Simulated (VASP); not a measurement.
Run report: In, single-point calculation

- system: In (slab, 3 atoms in the cell)
- method: Kohn-Sham DFT of a periodic cell, PBE, VASP PAW PBE potentials, recommended, no spin polarisation (VASP 6.6.1)

The structure derives from a Materials Project entry. It belongs to a series of runs on one base structure; here: scf = ALGO=Fast IMIX=4 AMIX=0.2 BMIX=1.0 MAXMIX=-45 NELMDL=-5 EDIFF=1e-06 NELM=60 empty=6; the (0 0 1) slab of In, cut from the database cell, not relaxed.

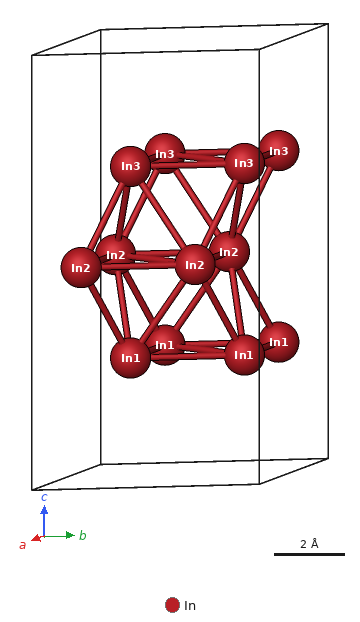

**Figure 1.** The input geometry (ball-and-stick view of the 2 × 2 repeat of the cell, with the vacuum cut short, seen slightly off an axis; atoms are numbered from 1 in the order of the input). Near neighbours in the crystal (not all of them lie inside the picture): In has 9 In at 3.34 to 3.36 Å; In has 12 In at 3.34 to 3.36 Å.

## INCAR
```
PREC = Accurate
ENCUT = 520
EDIFF = 1E-6
ISMEAR = 0
SIGMA = 0.05
LREAL = False
LASPH = True
NELM = 60
ALGO = Fast
ISIF = 2
LWAVE = False
LCHARG = False
LDIPOL = True
IDIPOL = 3
DIPOL = 0.5 0.5 0.500
GGA = PE
IMIX = 4
AMIX = 0.2
BMIX = 1.0
MAXMIX = -45
NELMDL = -5
NBANDS = 26
```

## KPOINTS
```
Automatic mesh
0
Gamma
  6 6 1
```

## POSCAR
```
In
1.0
    3.3354847820      0.0000000000      0.0000000000
   -1.6677423910      2.8886145552      0.0000000000
    0.0000000000      0.0000000000     20.5091429200
In
3
Direct
    0.3333333300      0.6666666600      0.3656905620
    0.6666666700      0.3333333400      0.5000000000
    0.3333333300      0.6666666600      0.6343094380
```

Run as:
```bash
cat potpaw_PBE.64/In_d/POTCAR > POTCAR
mpirun -np 1 vasp_std > vasp.out
```

## OSZICAR
```
N       E                     dE             d eps       ncg     rms          rms(c)
DAV:   1     0.337920099721E+03    0.33792E+03   -0.18317E+04   380   0.149E+03
DAV:   2     0.216697374097E+02   -0.31625E+03   -0.31300E+03   392   0.379E+02
DAV:   3    -0.647245730755E+01   -0.28142E+02   -0.28058E+02   450   0.150E+02
DAV:   4    -0.749496637173E+01   -0.10225E+01   -0.10223E+01   420   0.362E+01
DAV:   5    -0.754257492826E+01   -0.47609E-01   -0.47606E-01   598   0.591E+00    0.359E+00
RMM:   6    -0.743769328492E+01    0.10488E+00   -0.64792E-02   420   0.216E+00    0.276E+00
RMM:   7    -0.737639739094E+01    0.61296E-01   -0.13609E-01   425   0.336E+00    0.120E+00
RMM:   8    -0.737051298571E+01    0.58844E-02   -0.48900E-02   436   0.157E+00    0.370E-01
RMM:   9    -0.736812437243E+01    0.23886E-02   -0.17699E-02   430   0.189E+00    0.178E-01
RMM:  10    -0.736781575207E+01    0.30862E-03   -0.42538E-03   468   0.538E-01    0.135E-01
RMM:  11    -0.736745655585E+01    0.35920E-03   -0.17064E-03   574   0.324E-01    0.118E-01
RMM:  12    -0.736748073933E+01   -0.24183E-04   -0.36677E-04   555   0.119E-01    0.855E-02
RMM:  13    -0.736744249371E+01    0.38246E-04   -0.12924E-04   547   0.698E-02    0.322E-02
RMM:  14    -0.736746294685E+01   -0.20453E-04   -0.58744E-05   481   0.717E-02    0.128E-02
RMM:  15    -0.736748434509E+01   -0.21398E-04   -0.23594E-05   483   0.295E-02    0.756E-03
RMM:  16    -0.736750761720E+01   -0.23272E-04   -0.10626E-05   412   0.255E-02    0.645E-03
RMM:  17    -0.736751940507E+01   -0.11788E-04   -0.50355E-06   357   0.137E-02    0.305E-03
RMM:  18    -0.736753116148E+01   -0.11756E-04   -0.27301E-06   335   0.112E-02    0.602E-03
RMM:  19    -0.736753442901E+01   -0.32675E-05   -0.12195E-06   299   0.113E-02    0.418E-03
RMM:  20    -0.736753604332E+01   -0.16143E-05   -0.64077E-07   286   0.744E-03    0.317E-03
RMM:  21    -0.736753674238E+01   -0.69906E-06   -0.49660E-07   275   0.713E-03
   1 F= -.73675367E+01 E0= -.73634849E+01  d E =-.810369E-02
```

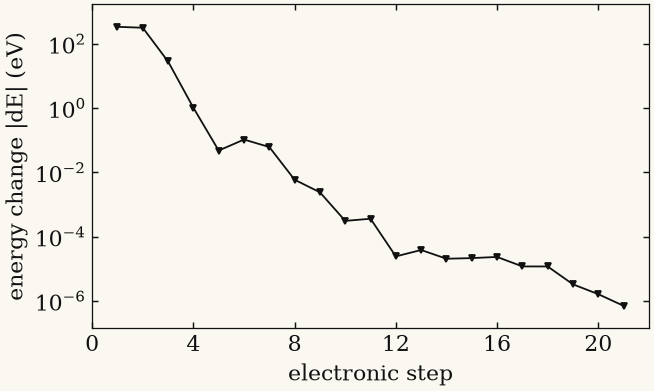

**Figure 2.** Convergence of the self-consistent field: energy change |dE| against the electronic step. It takes 21 electronic steps. The density is held fixed in the first few steps, and dE rises again when its update begins.

## Parts of OUTCAR
```
PREC = Accurate
   ENCUT = 520
   EDIFF = 1E-6
   ISMEAR = 0
   LREAL = False
   LASPH = True
   NELM = 60
   ISIF = 2
   GGA = PE
   IMIX = 4
   AMIX = 0.2
   NELMDL = -5

 Found      7 irreducible k-points:

 Following reciprocal coordinates:
            Coordinates               Weight
  0.000000  0.000000  0.000000      1.000000
  0.166667  0.000000  0.000000      6.000000
  0.333333 -0.000000  0.000000      6.000000
  0.500000  0.000000  0.000000      3.000000
  0.166667  0.166667  0.000000      6.000000
  0.333333  0.166667  0.000000     12.000000
   k-points           NKPTS =      7   k-points in BZ     NKDIM =      7   number of bands    NBANDS=     26
   number of dos      NEDOS =    301   number of ions     NIONS =      3
   total plane-waves  NPLWV = 125440
   dimension x,y,z NGX =    28 NGY =   28 NGZ =  160
   dimension x,y,z NGXF=    56 NGYF=   56 NGZF=  320
   ions per type =               3
   NGX,Y,Z   is equivalent  to a cutoff of  13.96, 13.96, 12.97 a.u.
   NGXF,Y,Z  is equivalent  to a cutoff of  27.91, 27.91, 25.94 a.u.
 SYSTEM =  unknown system
   PREC   = accura    normal or accurate (medium, high low for compatibility)
   ISTART =      0    job   : 0-new  1-cont  2-samecut
   ICHARG =      2    charge: 1-file 2-atom 10-const
   ISPIN  =      1    spin polarized calculation?
   LNONCOLLINEAR =      F non collinear calculations
   LSORBIT =      F    spin-orbit coupling
   LASPH  =      T    aspherical Exc in radial PAW
   ENCUT  =  520.0 eV  38.22 Ry    6.18 a.u.   6.20  6.20 38.13*2*pi/ulx,y,z
   NELM   =     60;   NELMIN=  2; NELMDL= -5     # of ELM steps
   EDIFF  = 0.1E-05   stopping-criterion for ELM
   LREAL  =      F    real-space projection
   EDIFFG = 0.1E-04   stopping-criterion for IOM
   NSW    =      0    number of steps for IOM
   IBRION =     -1    ionic relax: 0-MD 1-quasi-New 2-CG
   NFREE  =      0    steps in history (QN), initial steepest desc. (CG)
   ISIF   =      2    stress and relaxation
   ISYM   =      2    0-nonsym 1-usesym 2-fastsym
   POTIM  = 0.5000    time-step for ionic-motion
   TEBEG  =    0.0;   TEEND  =   0.0 temperature during run
   PSTRESS=    0.0 pullay stress
   NELECT =      39.0000    total number of electrons
   NUPDOWN=      -1.0000    fix difference up-down
   EMIN   =  10.00;   EMAX   =-10.00  energy-range for DOS
   EFERMI =   0.00;   METHOD = LEGACY
   ISMEAR =     0;   SIGMA  =   0.05  broadening in eV -4-tet -1-fermi 0-gaus
   EFERMI_NEDOS =   21; number of points for ismear=-14 and -15
   IALGO  =     68    algorithm
   IMIX   =      4    mixing-type and parameters
     AMIX     =   0.20;   BMIX     =  1.00
     AMIX_MAG =   0.80;   BMIX_MAG =  1.00
  volume/ion in A,a.u.               =      65.87       444.50
  Fermi-wavevector in a.u.,A,eV,Ry     =   0.953157  1.801205 12.361000  0.908508
  Thomas-Fermi vector in A             =   2.081786
   LORBIT       =      0    0 simple, 1 ext, 2 COOP (PROOUT), +10 PAW based schemes
   GGA     = PE    functional components
   LHFCALC =     F    Hartree Fock is set to
   AEXX    =    0.0000 exact exchange contribution
   IVDW    =     0    specifies the selected vdW correction
   LEPSILON=     F    determine dielectric tensor
   LRPA    =     F    only Hartree local field effects (RPA)
 non-spin polarized calculation
 RMM-DIIS sequential band-by-band and
 Gauss-broadening in eV      SIGMA  =   0.05
  energy-cutoff  :      520.00
  volume of cell :      197.60
 maximum number of plane-waves:      5358
 NGX is ok and might be reduce to    28
   NGX = 13   NGY = 13   NGZ = 77

 dipolmoment           0.000000      0.000000      0.000000 electrons x Angstroem

 number of electron      38.9999998 magnetization

 dipolmoment           0.000000      0.000000     -0.000000 electrons x Angstroem

 Free energy of the ion-electron system (eV)
  ---------------------------------------------------
  ext. energy  EPLUGINS =         0.00000000
  ---------------------------------------------------
  free energy    TOTEN  =        -7.36753674 eV

  energy without entropy =       -7.35943305  energy(sigma->0) =       -7.36348490

 E-fermi :   0.6733     XC(G=0):  -4.8362     alpha+bet : -5.1316

 val. band max:        0.2743794018   @ k =   0.3333   0.1667   0.0000
 cond. band min:       0.6791101271   @ k =   0.3333  -0.0000   0.0000
 fundamental gap:      0.4047307253
 Fermi energy:         0.6732570744

 k-point     1 :       0.0000    0.0000    0.0000
  band No.  band energies     occupation
      1     -13.9654      2.00000
      2     -13.9263      2.00000
      3     -13.9263      2.00000
      4     -13.8354      2.00000
      5     -13.8336      2.00000
      6     -13.7881      2.00000
      7     -13.7881      2.00000
      8     -13.7189      2.00000
      9     -13.7189      2.00000
     10     -13.6881      2.00000
     11     -13.6881      2.00000
     12     -13.5830      2.00000
     13     -13.5830      2.00000
     14     -13.5643      2.00000
     15     -13.5643      2.00000
     16      -8.2642      2.00000
     17      -6.9107      2.00000
     18      -4.9659      2.00000
     19      -1.4410      2.00000
     20       1.4626      0.00000
     21       3.7818      0.00000
     22       4.2830      0.00000
     23       5.8025      0.00000
     24       5.8088      0.00000
     25       8.3307      0.00000
     26       9.4725      0.00000

 k-point     2 :       0.1667    0.0000    0.0000
  band No.  band energies     occupation
      1     -13.9730      2.00000
      2     -13.9057      2.00000
      3     -13.8557      2.00000
      4     -13.8542      2.00000
      5     -13.7978      2.00000
      6     -13.7866      2.00000
      7     -13.7764      2.00000
      8     -13.7177      2.00000
      9     -13.6970      2.00000
     10     -13.6487      2.00000
     11     -13.6394      2.00000
     12     -13.6199      2.00000
     13     -13.6101      2.00000
     14     -13.5921      2.00000
     15     -13.5633      2.00000
     16      -7.7209      2.00000
     17      -6.3725      2.00000
     18      -4.4653      2.00000
     19      -0.8621      2.00000
     20       1.9571      0.00000
     21       4.2650      0.00000
     22       4.7778      0.00000
     23       5.4344      0.00000
     24       6.2510      0.00000
     25       6.3060      0.00000
     26       6.7086      0.00000

 k-point     3 :       0.3333   -0.0000    0.0000
  band No.  band energies     occupation
      1     -14.0396      2.00000
      2     -13.9347      2.00000
      3     -13.8672      2.00000
      4     -13.8271      2.00000
      5     -13.8116      2.00000
      6     -13.8115      2.00000
      7     -13.7121      2.00000
      8     -13.7080      2.00000
      9     -13.6656      2.00000
     10     -13.6097      2.00000
     11     -13.6089      2.00000
     12     -13.5932      2.00000
     13     -13.5723      2.00000
     14     -13.5040      2.00000
     15     -13.4995      2.00000
     16      -6.0693      2.00000
     17      -4.7433      2.00000
     18      -2.9350      2.00000
     19       0.6791      0.86851
     20       0.7205      0.18166
     21       2.0363      0.00000
     22       3.2228      0.00000
     23       3.9364      0.00000
     24       5.6691      0.00000
     25       5.9707      0.00000
     26       6.2737      0.00000

 k-point     4 :       0.5000    0.0000    0.0000
  band No.  band energies     occupation
      1     -14.0730      2.00000
      2     -13.9783      2.00000
      3     -13.8830      2.00000
      4     -13.8628      2.00000
      5     -13.8331      2.00000
      6     -13.8265      2.00000
      7     -13.7431      2.00000
      8     -13.6458      2.00000
      9     -13.6446      2.00000
     10     -13.6110      2.00000
     11     -13.5728      2.00000
     12     -13.5524      2.00000
     13     -13.5407      2.00000
     14     -13.4298      2.00000
     15     -13.4291      2.00000
     16      -3.6518      2.00000
     17      -2.9159      2.00000
     18      -2.4438      2.00000
     19      -1.4366      2.00000
     20      -0.4769      2.00000
     21       0.2114      2.00000
     22       2.7058      0.00000
     23       4.5003      0.00000
     24       5.1490      0.00000
     25       5.3338      0.00000
     26       6.6967      0.00000

 k-point     5 :       0.1667    0.1667    0.0000
  band No.  band energies     occupation
      1     -13.9620      2.00000
      2     -13.9103      2.00000
      3     -13.9010      2.00000
      4     -13.8244      2.00000
      5     -13.7704      2.00000
      6     -13.7414      2.00000
      7     -13.7324      2.00000
      8     -13.7231      2.00000
      9     -13.7053      2.00000
     10     -13.6647      2.00000
     11     -13.6525      2.00000
     12     -13.6024      2.00000
     13     -13.5790      2.00000
     14     -13.5416      2.00000
     15     -13.5282      2.00000
     16      -6.6212      2.00000
     17      -5.2871      2.00000
     18      -3.4462      2.00000
     19       0.2426      2.00000
     20       2.6432      0.00000
     21       3.2119      0.00000
     22       3.7698      0.00000
     23       4.0779      0.00000
     24       5.0777      0.00000
     25       5.5000      0.00000
     26       6.1583      0.00000

 k-point     6 :       0.3333    0.1667    0.0000
  band No.  band energies     occupation
      1     -13.9869      2.00000
      2     -13.9539      2.00000
      3     -13.8661      2.00000
      4     -13.8643      2.00000
      5     -13.7675      2.00000
      6     -13.7612      2.00000
      7     -13.7176      2.00000
      8     -13.7164      2.00000
      9     -13.6743      2.00000
     10     -13.6171      2.00000
     11     -13.5953      2.00000
     12     -13.5832      2.00000
     13     -13.5826      2.00000
     14     -13.4793      2.00000
     15     -13.4786      2.00000
     16      -4.4351      2.00000
     17      -3.1439      2.00000
     18      -1.6583      2.00000
     19      -0.6855      2.00000
     20       0.2744      2.00000
     21       1.7779      0.00000
     22       2.3067      0.00000
     23       2.6827      0.00000
     24       3.7615      0.00000
     25       4.8382      0.00000
     26       5.5867      0.00000

 [... further k-points ...]

------------------------ aborting loop because EDIFF is reached ----------------------------------------

 vacuum level on the upper side and lower side of the slab       (xc-potential included)        -0.008        -0.008

  FORCE on cell =-STRESS in cart. coord.  units (eV):
  Direction    XX          YY          ZZ          XY          YZ          ZX
  --------------------------------------------------------------------------------------
  -------------------------------------------------------------------------------------
  Total       -0.0779499     -0.0779499     -0.3598613      0.0000000      0.0000000      0.0000000
  in kB       -0.6320189     -0.6320189     -2.9177609      0.0000000      0.0000000      0.0000000
  external PRESSURE =      -1.3939329 kB  Pullay stress =       0.0000000 kB

 VOLUME and BASIS-vectors are now :
 -----------------------------------------------------------------------------
  energy-cutoff  :      520.00
  volume of cell :      197.60
      direct lattice vectors                 reciprocal lattice vectors
     3.335484782  0.000000000  0.000000000     0.299806495  0.173093360  0.000000000
    -1.667742391  2.888614555  0.000000000     0.000000000  0.346186721  0.000000000
     0.000000000  0.000000000 20.509142920     0.000000000  0.000000000  0.048758742

 POSITION                                       TOTAL-FORCE (eV/Angst)
 -----------------------------------------------------------------------------------
      0.00000      1.92574      7.50000        -0.000000      0.000000      0.058902
      1.66774      0.96287     10.25457         0.000000     -0.000000      0.000000
      0.00000      1.92574     13.00914        -0.000000      0.000000     -0.058902
 -----------------------------------------------------------------------------------
    total drift:                               -0.000000      0.000008      0.000000

  FREE ENERGIE OF THE ION-ELECTRON SYSTEM (eV)
  ---------------------------------------------------
  free  energy   TOTEN  =        -7.3675367424 eV

  energy  without entropy=       -7.3594330516  energy(sigma->0) =       -7.36348490

 vacuum level on the upper side and lower side of the slab         4.474         4.474
```

## CONTCAR
```
In
   1.00000000000000
     3.3354847820000000    0.0000000000000000    0.0000000000000000
    -1.6677423910000000    2.8886145552000002    0.0000000000000000
     0.0000000000000000    0.0000000000000000   20.5091429199999986
  In
     3
Direct
     0.3333333300000021    0.6666666599999971    0.3656905619999975
     0.6666666699999979    0.3333333400000029    0.5000000000000000
     0.3333333300000021    0.6666666599999971    0.6343094380000025

  0.00000000E+00  0.00000000E+00  0.00000000E+00
  0.00000000E+00  0.00000000E+00  0.00000000E+00
  0.00000000E+00  0.00000000E+00  0.00000000E+00
```

## Results in brief

```tsv
quantity	value
outcome	converged
electrons treated	39
free energy	−7.3675 eV
Fermi energy	0.673 eV
gap on the k-point mesh	none (metallic)
largest force (length of the vector)	0.059 eV/Å
hardware	1 thread of Intel Xeon (Granite Rapids), 64 GiB of memory available, shared host
wall time	37 s
peak memory	0.34 GiB
```
